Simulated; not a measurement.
## CH4O: single-point calculation

CH4O, computed with RKS SPW92 (LDA)/def2-TZVPP.

The geometry comes from this level: PBE0-D4/def2-TZVP.

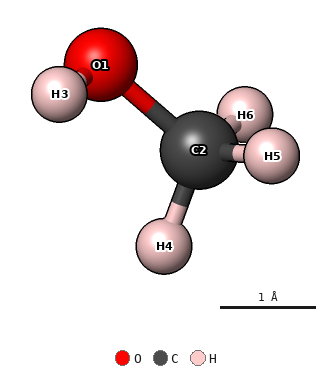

The input geometry (ball-and-stick view, seen at a tilt; atoms are numbered from 1 in the order of the input). Bond lengths as drawn: C–H 1.09 to 1.10 Å, C–O 1.41 Å and H–O 0.96 Å.

Input file:
```yaml
crystal:
  periodic: [false, false, false]
  atoms:
    - {symbol: O, position_ang: [-0.164989, -0.650076, -0.006616]}
    - {symbol: C, position_ang: [1.008229, -0.670991, 0.773312]}
    - {symbol: H, position_ang: [0.053525, -0.944049, -0.893175]}
    - {symbol: H, position_ang: [1.780565, 0.004679, 0.385104]}
    - {symbol: H, position_ang: [1.434724, -1.678114, 0.860179]}
    - {symbol: H, position_ang: [0.733731, -0.332391, 1.772828]}
basis:
  gaussian: {orbitals: def2-TZVPP}
hamiltonian: {xc: lda}
```

Command:
```bash
dft run in.yaml --threads 4 --pin off --events-out ev --progress --plain --max-ram 9574MiB
```

What the program printed:
```
Functional definition: SPW92
  name "SPW92"
  cite "Dirac, Proc. Camb. Phil. Soc. 26, 376 (1930) doi:10.1017/S0305004100016108"
  cite "Slater, Phys. Rev. 81, 385 (1951) doi:10.1103/PhysRev.81.385"
  cite "Perdew & Wang, Phys. Rev. B 45, 13244 (1992) doi:10.1103/PhysRevB.45.13244"
  exchange = slater_x
  correlation = pw_c
567 factors; their error is unknown
mean field evaluation 1: about -3117.3055 eV, gradient 6.1e1 eV
mean field evaluation 2: about -3101.2699 eV, gradient 1.1e2 eV
mean field evaluation 4: about -3124.7312 eV, gradient 7.4e0 eV
mean field evaluation 8: about -3124.8340 eV, gradient 2.0e-2 eV
mean field evaluation 16: about -3124.8215 eV, gradient 2.1e-5 eV
mean field -3124.82151216 eV, -114.8350724920 hartree, gradient 2.1e-5 eV, S^2 0.000000; 0 other end points of the search recorded, 0 dependent functions left out
reference -3124.82154180 eV, -114.8350735809 hartree; 9, 9 occupied and 109, 109 virtual orbitals, 567 factors
Total energy: -3124.82154180 eV, -114.8350735809 hartree
```

Results in brief:

| quantity | value |
| --- | --- |
| outcome | converged |
| total energy | −3124.8215 eV |
| SCF solution under orbital rotations | stable |
| hardware | 4 threads of Arm Neoverse V1, 23 GiB of memory available, shared host |
| peak memory | 0.51 GiB |
